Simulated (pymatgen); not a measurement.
# FeSO₄: X-ray and neutron lines compared

FeSO₄, orthorhombic, space group Cmcm (No. 63); a = 5.273 Å, b = 7.951 Å and c = 6.522 Å (computed by DFT). Both patterns were computed from this one structure by kinematic theory, for Cr Kα radiation (2.2910 Å) and neutrons of 1.225 Å (nuclear scattering alone). The axis Q = 4π sin θ/λ doesn’t depend on the wavelength, so lines of the same planes stand at the same place.

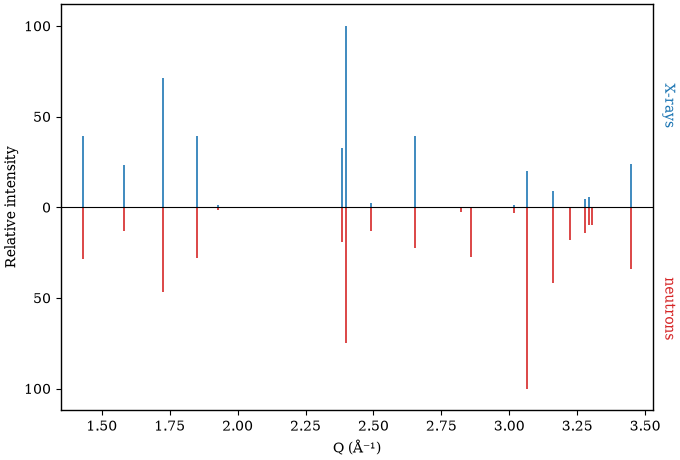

In the range that both cover, (112) (d = 2.619 Å) is the strongest line with X-rays and (202) (d = 2.050 Å) with neutrons. (202) goes from 20 % with X-rays to 100 % with neutrons. (112) goes from 100 % with X-rays to 75 % with neutrons. X-rays scatter from electrons, so Fe with 26 of them outweighs O with 8, and the atoms' scattering falls off towards high Q. Neutrons scatter from nuclei, without such a fall-off, and with scattering lengths that have nothing to do with the number of electrons: 9.4 fm for Fe, 2.8 fm for S and 5.8 fm for O. The X-ray pattern was computed with B factors of 0.5 to 0.6 Å², the neutron pattern with the atoms at rest. Both patterns are scaled to their strongest line in the range shown; lines under about 1 % are missing. The run says nothing on whether this crystal structure is the stable one.

What the underlying runs cost (pymatgen, FeSO4), all on 1 thread of Arm Neoverse V1, shared host:

| run | wall time |
| --- | --- |
| X-ray powder pattern | 1.8 s |
| neutron powder pattern | 1.5 s |
